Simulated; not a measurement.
# The (100) face of fcc Au (8-atom slab): surface electronic structure, part 2 of 2

Wanted: the bands by layer, the work function or ionisation potential, and valence spectra of the (100) face of fcc Au (8-atom slab). Spin–orbit coupling is left out of the bands unless a step names it.

DFT, PBEsol, plane-wave PAW, default files, scalar-relativistic.

So far, work function, upper face (eV): step 2 (relaxation) 5.18.

## Step 3: Bands by layer (continued)

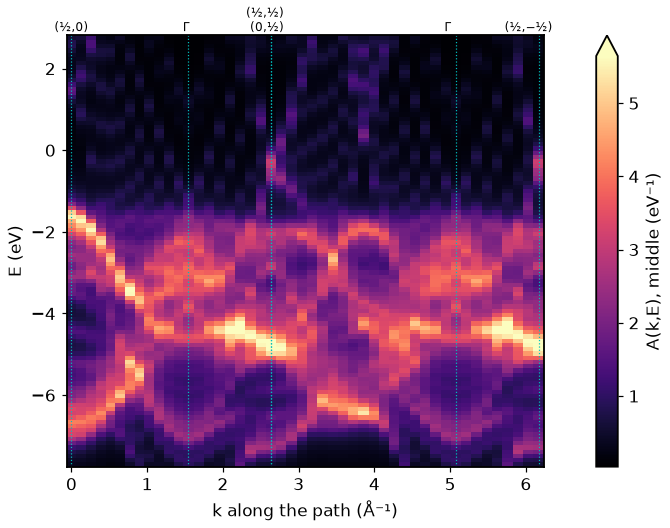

A(k,E), middle over k along the path and E. Zero: Fermi level.

Peaks of A(k,E) at the labelled points: for each region the eleven nearest the zero at most, each over 6 % of that point's highest, and the highest may be left out; weight and spread sum the levels within three half widths or 0.3 eV, so near peaks share levels. Peaks of the spectral function, the first 40 of 155 rows:

| point | weight on | E (eV) | A (1/eV) | weight near the peak | rms spread of levels (eV) |
| --- | --- | --- | --- | --- | --- |
| (½,0) | total | -5.6 | 5.869 | 6 | 0.273 |
| (½,0) | total | -5.24 | 4.983 | 4 | 0.181 |
| (½,0) | total | -4.42 | 4.081 | 2 | 0 |
| (½,0) | total | -3.48 | 4.753 | 4 | 0.201 |
| (½,0) | total | -3.08 | 5.423 | 8 | 0.379 |
| (½,0) | total | -2.58 | 8.62 | 10 | 0.381 |
| (½,0) | total | -1.88 | 10.23 | 12 | 0.243 |
| (½,0) | total | -1.58 | 12.25 | 12 | 0.296 |
| (½,0) | total | -1.1 | 5.182 | 8 | 0.225 |
| (½,0) | total | 1.48 | 3.436 | 2 | 0 |
| (½,0) | total | 2.6 | 3.43 | 2 | 0 |
| (½,0) | top | -6.32 | 2.045 | 2.27 | 0.299 |
| (½,0) | top | -5.86 | 1.885 | 2.418 | 0.317 |
| (½,0) | top | -5.6 | 2.032 | 1.985 | 0.253 |
| (½,0) | top | -4.42 | 0.968 | 0.457 | 0 |
| (½,0) | top | -3.48 | 1.246 | 0.822 | 0.184 |
| (½,0) | top | -2.58 | 2.583 | 2.723 | 0.319 |
| (½,0) | top | -2 | 2.401 | 3.331 | 0.378 |
| (½,0) | top | -1.56 | 2.353 | 2.905 | 0.359 |
| (½,0) | top | -1.06 | 1.991 | 2 | 0.248 |
| (½,0) | top | 1.48 | 0.612 | 0.338 | 0 |
| (½,0) | top | 2.6 | 1.052 | 0.624 | 0 |
| (½,0) | middle | -6.68 | 4.182 | 4.671 | 0.275 |
| (½,0) | middle | -6.32 | 3.381 | 3.994 | 0.289 |
| (½,0) | middle | -5.22 | 1.709 | 0.998 | 0.148 |
| (½,0) | middle | -4.42 | 1.415 | 0.686 | 0 |
| (½,0) | middle | -3.46 | 1.797 | 1.821 | 0.196 |
| (½,0) | middle | -3.1 | 2.489 | 2.885 | 0.351 |
| (½,0) | middle | -2.6 | 2.546 | 2.612 | 0.334 |
| (½,0) | middle | -1.6 | 5.594 | 4.965 | 0.209 |
| (½,0) | middle | 1.48 | 1.691 | 1.015 | 0 |
| (½,0) | middle | 2.6 | 0.855 | 0.473 | 0 |
| Γ | total | -6.54 | 6.928 | 7 | 0.28 |
| Γ | total | -5.86 | 3.347 | 3 | 0.321 |
| Γ | total | -5.42 | 3.423 | 3 | 0.319 |
| Γ | total | -4.62 | 7.838 | 7 | 0.24 |
| Γ | total | -3.88 | 8.468 | 10 | 0.353 |
| Γ | total | -3.4 | 9.495 | 13 | 0.385 |
| Γ | total | -2.86 | 10.5 | 15 | 0.406 |
| Γ | total | -2.28 | 9.247 | 13 | 0.389 |

The DOS has structure finer than the step of the table below, so its rows give means over 1 eV, whole bins alone (the curve runs from -11.6 to 4.88 eV). Peaks (eV: height): total -5.8: 13.3, -4.4: 22.0, -3.2: 17.7, -1.9: 20.9; Au 5d -5.8: 12.0, -4.3: 20.9, -3.2: 16.9, -1.9: 20.2; Au 6s -6.9: 2.26, -4.4: 0.820, 1.1: 1.25, 2.8: 1.99; Au 6p* 1.4: 1.02, 2.1: 1.15, 3.1: 1.20, 4.6: 2.00.

* holds the states left over by the projection beside any projected weight of its own. Table of DOS by E, zero at the Fermi level; means over each step; values in states/eV/cell:

| E (eV) | total | Au 5d | Au 6s | Au 6p* |
| --- | --- | --- | --- | --- |
| -11 | 0 | 0 | 0 | 0 |
| -10 | 0.0838 | 1.6e-4 | 0.0831 | 5.2e-4 |
| -9 | 0.564 | 0.0115 | 0.547 | 0.00589 |
| -8 | 1.25 | 0.163 | 1.07 | 0.0167 |
| -7 | 6.18 | 4.07 | 2.06 | 0.0462 |
| -6 | 12.1 | 10.7 | 1.29 | 0.111 |
| -5 | 14.9 | 14.2 | 0.542 | 0.206 |
| -4 | 16.9 | 16.0 | 0.624 | 0.281 |
| -3 | 16.0 | 15.4 | 0.478 | 0.199 |
| -2 | 16.1 | 15.4 | 0.587 | 0.115 |
| -1 | 2.63 | 1.55 | 0.881 | 0.197 |
| 0 | 2.29 | 0.775 | 1.07 | 0.443 |
| 1 | 2.40 | 0.493 | 1.13 | 0.779 |
| 2 | 2.26 | 0.303 | 1.09 | 0.875 |
| 3 | 2.90 | 0.294 | 1.61 | 0.997 |
| 4 | 2.46 | 0.154 | 0.836 | 1.47 |

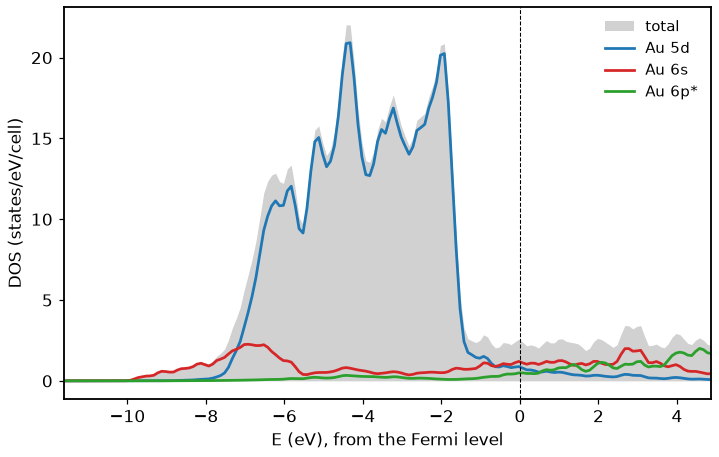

DOS against E.

This run's widths, added to any smearing of the DOS itself: Gaussian 0.1 eV, Lorentzian 0.1 eV plus 0.03 an eV of depth. Intensity against binding energy, zero at the Fermi level; values in % of the maximum within 13 eV:

| binding energy (eV) | 21.2 eV | 60 eV | 1486.7 eV | 5414.7 eV | 5950 eV |
| --- | --- | --- | --- | --- | --- |
| 0 | 3.94 | 3.68 | 4.19 | 4.66 | 4.74 |
| 2 | 99.1 | 99.2 | 98.7 | 98.4 | 98.3 |
| 4 | 80.8 | 81.0 | 80.5 | 80.4 | 80.4 |
| 6 | 57.8 | 53.9 | 58.9 | 59.6 | 59.7 |
| 8 | 3.06 | 2.64 | 3.60 | 4.37 | 4.51 |
| 10 | 0.611 | 0.561 | 0.670 | 0.752 | 0.766 |

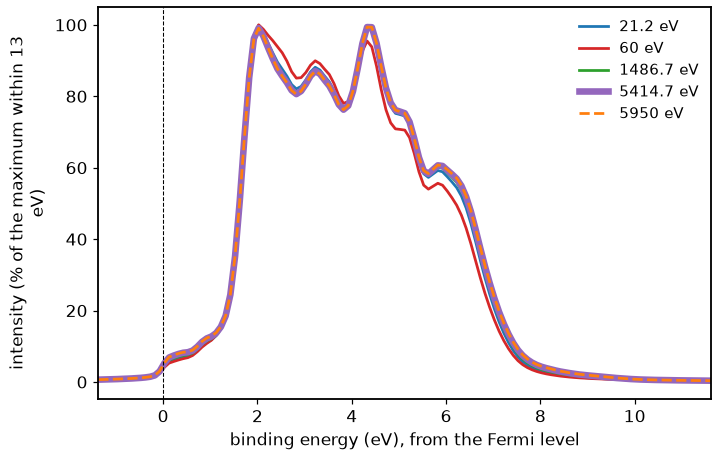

Intensity, plotted against binding energy.

Maxima picked by a test of local sharpness, so broad peaks and shoulders can be missing; peaks within 0.45 eV of a curve's cut are left out. Valence peaks, by row:

| photon energy (eV) | binding energy (eV) | height (% of the maximum within 13 eV) | main shell | its share (%) |
| --- | --- | --- | --- | --- |
| 21.2 | 5.85 | 59.31 | Au 5d | 99.62 |
| 21.2 | 4.35 | 99.44 | Au 5d | 99.77 |
| 21.2 | 3.25 | 88.19 | Au 5d | 99.8 |
| 21.2 | 2 | 100 | Au 5d | 99.87 |
| 60 | 5.85 | 55.69 | Au 5d | 99.89 |
| 60 | 4.35 | 95.64 | Au 5d | 99.95 |
| 60 | 3.25 | 89.99 | Au 5d | 99.96 |
| 60 | 2 | 100 | Au 5d | 99.97 |
| 1487 | 5.85 | 60.25 | Au 5d | 98.77 |
| 1487 | 4.35 | 100 | Au 5d | 99.47 |
| 1487 | 3.25 | 87.47 | Au 5d | 99.55 |
| 1487 | 2 | 99.63 | Au 5d | 99.62 |
| 5415 | 5.85 | 60.8 | Au 5d | 97.39 |
| 5415 | 4.35 | 100 | Au 5d | 98.85 |
| 5415 | 3.25 | 87.11 | Au 5d | 99.03 |
| 5415 | 2 | 99.24 | Au 5d | 99.19 |
| 5950 | 5.85 | 60.89 | Au 5d | 97.14 |
| 5950 | 4.35 | 100 | Au 5d | 98.75 |
| 5950 | 3.25 | 87.09 | Au 5d | 98.94 |
| 5950 | 2 | 99.2 | Au 5d | 99.11 |

The planar mean, electrostatic potential oscillates, so the rows of the table below give means over windows of 2.1 Å about each position, cut where the curve ends. Its maxima inside the range that stand out by 2 % of the span (Å: eV): 9.0: -1.55, 11.1: -1.43, 13.0: -1.54, 15.1: -1.58, 17.2: -1.54, 19.2: -1.43, 21.3: -1.55. Its minima: 8.0: -14.0, 9.9: -14.4, 12.0: -14.4, 14.1: -14.4, 16.1: -14.4, 18.2: -14.4, 20.3: -14.4, 22.3: -14.0.

From the Fermi level. Table of planar mean, electrostatic potential by z; means over each step:

| z (Å) | planar mean, electrostatic potential (eV) |
| --- | --- |
| 1.05 | 5.22 |
| 3.15 | 5.22 |
| 5.25 | 5.14 |
| 7.35 | -5.01 |
| 9.45 | -8.73 |
| 11.55 | -8.61 |
| 13.65 | -8.62 |
| 15.75 | -8.67 |
| 17.85 | -8.54 |
| 19.95 | -8.51 |
| 22.05 | -8.04 |
| 24.15 | 4.25 |
| 26.25 | 5.22 |
| 28.35 | 5.22 |

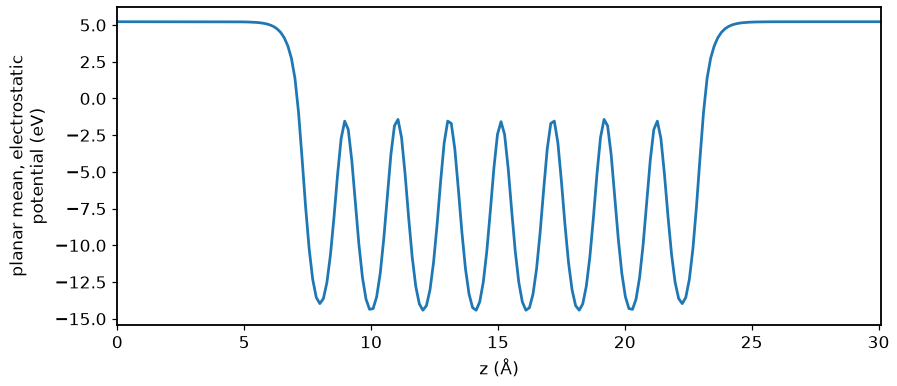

Planar mean, electrostatic potential, plotted against z.

Shapes are the site's partial DOS without matrix elements, which overweights lines from ligand s bands. Intensity, Au L-beta5 against emission energy less the core level's binding energy, zero at the Fermi level; read off at these points:

| emission energy less the core level's binding energy (eV) | intensity, Au L-beta5 (% of the unpolarised maximum) |
| --- | --- |
| -11.0 | 18.8 |
| -10.0 | 24.9 |
| -9.0 | 33.8 |
| -8.0 | 46.6 |
| -7.0 | 63.0 |
| -6.0 | 80.2 |
| -5.0 | 93.8 |
| -4.0 | 99.9 |
| -3.8 | 100.0 |
| -3.0 | 96.5 |
| -2.0 | 83.9 |
| -1.0 | 65.7 |
| 0.0 | 48.1 |
| 1.0 | 34.6 |

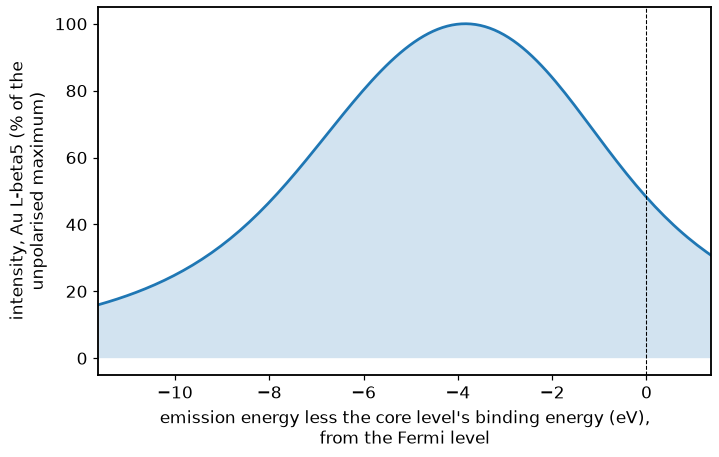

Intensity, Au L-beta5, plotted against emission energy less the core level's binding energy.

Sums over each group's atoms; left-over states aren't shared out by site. Site centres, by row:

| group | element | shell | occupied states | centre of occupied part (eV) | centre up to the window's top (eV) |
| --- | --- | --- | --- | --- | --- |
| layer 1 | Au | 6s | 1.141 | -4.103 | -1.711 |
| layer 1 | Au | 5d | 9.764 | -3.481 | -3.38 |
| layer 2 | Au | 6s | 1.055 | -5.619 | -2.572 |
| layer 2 | Au | 5d | 9.737 | -4.081 | -3.966 |
| layer 3 | Au | 6s | 1.072 | -5.583 | -2.527 |
| layer 3 | Au | 5d | 9.728 | -4.119 | -3.996 |
| middle | Au | 6s | 2.158 | -5.573 | -2.469 |
| middle | Au | 5d | 19.46 | -4.143 | -4.015 |
| other layers | Au | 6s | 3.268 | -5.078 | -2.258 |
| other layers | Au | 5d | 29.23 | -3.893 | -3.781 |

Window up to 4.9 eV. Shell moments, by row:

| element | shell | occupied states an atom | centre of occupied part (eV) | rms width of occupied part (eV) | centre up to the window's top (eV) | rms width up to the window's top (eV) |
| --- | --- | --- | --- | --- | --- | --- |
| Au | 6s | 1.087 | -5.201 | 2.708 | -2.31 | 4.304 |
| Au | 6p* | 0.1734 | -3.169 | 2.082 | 1.71 | 2.961 |
| Au | 5d | 9.739 | -3.956 | 1.56 | -3.839 | 1.752 |

Shapes are the site's partial DOS without matrix elements, which overweights lines from ligand s bands. Emission peaks, by row:

| line | energy (eV) | height (%) |
| --- | --- | --- |
| Au L-beta5 | -3.85 | 100 |

Broadened DOS, unweighted empty DOS against E, zero at the Fermi level; read off at these points:

| E (eV) | broadened DOS, unweighted empty DOS (states/eV/cell) |
| --- | --- |
| -0.93 | 3.0e-5 |
| -0.62 | 0.00531 |
| -0.33 | 0.165 |
| -0.03 | 1.05 |
| 0.28 | 1.99 |
| 0.57 | 2.27 |
| 0.88 | 2.42 |
| 1.07 | 2.45 |
| 1.18 | 2.43 |
| 1.48 | 2.25 |
| 1.88 | 2.30 |
| 2.17 | 2.39 |
| 2.48 | 2.62 |
| 2.77 | 3.13 |
| 2.88 | 3.17 |
| 3.08 | 2.97 |
| 3.38 | 2.40 |
| 3.67 | 2.33 |
| 3.98 | 2.59 |
| 4.28 | 2.52 |

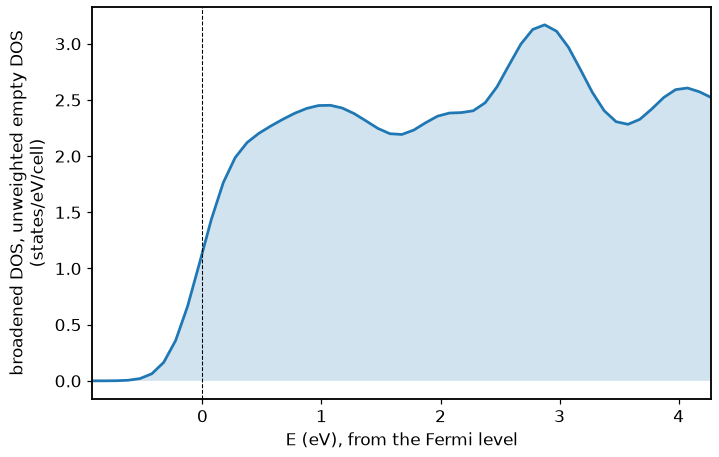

Broadened DOS, unweighted empty DOS, plotted against E.

Recipe: projected DOS times atomic cross section and asymmetry factor (unpolarised light, 60° from the beam), occupied states only, Fermi edge at 300 K, a Lorentzian width of 0.1 eV growing by 0.03 eV per eV of binding energy, and a resolution of 0.1 eV. Each atom is damped by exp[−depth/(λ cos θ)], θ = 0° from the normal, λ from the universal curve. Curves are cut 10 eV under the photon energy, above any shell that the free atom's threshold puts out of reach, or at the lower edge of the window: 11.2 eV at 21.2 eV, 11.7 eV at 60 eV, 11.7 eV at 1486.7 eV, 11.7 eV at 5414.7 eV and 11.7 eV at 5950 eV. A star in tables and legends marks shells that hold the states left over by the projection (1.4 % of the filled ones), a stand-in for orbitals that the files don't project on. Matrix elements of the solid and inelastic losses aren't modelled, nor non-dipole terms, which matter above 3 keV.

How the area divides among the shells (%):

| shell | 21.2 eV | 60 eV | 1486.7 eV | 5414.7 eV | 5950 eV |
| --- | --- | --- | --- | --- | --- |
| Au 6s | 0.3 | 0.1 | 1.3 | 2.8 | 3.0 |
| Au 5d | 99.6 | 99.9 | 98.7 | 97.1 | 96.8 |

Cross sections used, in Mb an electron:

| shell | 21.2 eV | 60 eV | 1486.7 eV | 5414.7 eV | 5950 eV |
| --- | --- | --- | --- | --- | --- |
| Au 6s | 0.081 | 0.010 | 2.8e-4 | 3.0e-5 | 2.6e-5 |
| Au 5d | 3.0 | 1.3 | 0.0024 | 1.2e-4 | 9.5e-5 |

Regions along c: top from 19.2 to 26.3 Å, middle from 12.1 to 18.2 Å.

States with weight above 0.08 nearest the zero at (½,0) of the zone, within the window kept, -8.0 to 2.8 eV (levels that the program groups as degenerate share a row):

| E (eV) | weight, total | weight, top | weight, middle |
| --- | --- | --- | --- |
| -2.57 | 2.00 | 0.71 | 0.42 |
| -2.19 | 2.00 | 0.72 | 0.43 |
| -1.99 | 2.00 | 0.49 | 0.73 |
| -1.86 | 2.00 | 0.42 | 0.87 |
| -1.59 | 2.00 | 0.00 | 2.00 |
| -1.57 | 2.00 | 0.00 | 0.93 |
| -1.54 | 2.00 | 1.00 | 0.00 |
| -1.05 | 2.00 | 1.00 | 0.00 |
| 1.47 | 2.00 | 0.34 | 1.01 |
| 2.60 | 2.00 | 0.62 | 0.47 |

States with weight above 0.08 nearest the zero at Γ of the zone, within the window kept, -8.0 to 2.8 eV (levels that the program groups as degenerate share a row):

| E (eV) | weight, total | weight, top | weight, middle |
| --- | --- | --- | --- |
| -2.28 | 2.00 | 0.54 | 0.84 |
| -2.28 | 1.00 | 0.15 | 0.39 |
| -2.07 | 1.00 | 0.07 | 0.71 |
| -1.84 | 2.00 | 0.80 | 0.24 |
| -1.81 | 1.00 | 0.48 | 0.03 |
| -1.81 | 1.00 | 0.46 | 0.06 |
| -1.63 | 2.00 | 0.46 | 0.82 |
| -1.18 | 1.00 | 0.25 | 0.45 |
| 0.54 | 1.00 | 0.41 | 0.09 |
| 1.19 | 1.00 | 0.33 | 0.24 |

States with weight above 0.08 nearest the zero at (0,½) of the zone, within the window kept, -8.0 to 2.8 eV (levels that the program groups as degenerate share a row):

| E (eV) | weight, total | weight, top | weight, middle |
| --- | --- | --- | --- |
| -2.86 | 2.00 | 0.63 | 0.59 |
| -2.40 | 2.00 | 0.49 | 0.87 |
| -2.06 | 2.00 | 0.45 | 0.80 |
| -2.06 | 2.00 | 0.72 | 0.39 |
| -1.91 | 2.00 | 0.60 | 0.57 |
| -0.65 | 2.00 | 0.34 | 0.96 |
| -0.31 | 2.00 | 0.19 | 1.47 |
| -0.13 | 2.00 | 0.55 | 0.41 |
| 0.15 | 2.00 | 0.99 | 0.01 |
| 2.52 | 2.00 | 0.88 | 0.13 |

States with weight above 0.08 nearest the zero at (½,½) of the zone, within the window kept, -8.0 to 2.8 eV (levels that the program groups as degenerate share a row):

| E (eV) | weight, total | weight, top | weight, middle |
| --- | --- | --- | --- |
| -2.86 | 2.00 | 0.63 | 0.59 |
| -2.40 | 2.00 | 0.49 | 0.87 |
| -2.06 | 2.00 | 0.45 | 0.80 |
| -2.06 | 2.00 | 0.72 | 0.39 |
| -1.91 | 2.00 | 0.60 | 0.57 |
| -0.65 | 2.00 | 0.34 | 0.96 |
| -0.31 | 2.00 | 0.19 | 1.47 |
| -0.13 | 2.00 | 0.55 | 0.41 |
| 0.15 | 2.00 | 0.99 | 0.01 |
| 2.52 | 2.00 | 0.88 | 0.13 |

The largest force component on a free atom is 0.011 eV/Å, so the atoms are at rest for these settings too. The work function differs by 0.04 eV from that of the relaxation's coarser mesh, a measure of the mesh error. At the Fermi level the DOS is 2.54 states/eV a cell.

## Step 4: Summary of results

- work function: 5.22 eV
- Au 5d centre of the filled part above −10 eV, from the plotted curve, middle: -4.15 eV
- Au 5d centre of the filled part above −10 eV, from the plotted curve, layer 1: -3.48 eV
- Au 5d centre of the filled part above −10 eV, from the plotted curve, layer 3: -4.12 eV

In words: The Fermi level of the (100) face of fcc Au (8-atom slab) lies 5.22 eV below the vacuum. Only the strongest levels a point were stored, too few to count surface states. At 21.2 eV the valence spectrum has its highest listed peaks within 10.8 eV at 2.0 eV (Au 5d), 3.2 eV (Au 5d), 4.3 eV (Au 5d) and 5.8 eV (Au 5d). At 1486.7 eV the valence spectrum has its highest listed peaks within 11.2 eV at 2.0 eV (Au 5d), 3.2 eV (Au 5d), 4.3 eV (Au 5d) and 5.8 eV (Au 5d). The shell named is the one with most of the intensity, cross sections included, not always the one with most states there. Small or evenly spaced maxima in the DOS and spectra can be ripples of the k-mesh or the slab's few quantum-well levels. Spin–orbit coupling is left out, which matters for the heavy atoms here.

Measured cost of the runs behind these results (PBEsol, Au, 8 atoms, cutoff 420 eV), all on 4 threads of Arm Neoverse V2, shared host:

| run | k-mesh | wall time |
| --- | --- | --- |
| relaxation of atoms | 14×14×1 | 25 s |
| SCF, states at listed k-points, fields at the nuclei and DOS | 18×18×1 | 27 s |

[Hosts, paths, dates, database ids (printed as entryN), source tags and the programs' standing remarks are cut or masked in the printed files.]

[Maps of the electrostatic potential energy from the program leave out the sawtooth potential of an applied field or a dipole correction, so their vacuum need not be flat; work functions include it.]
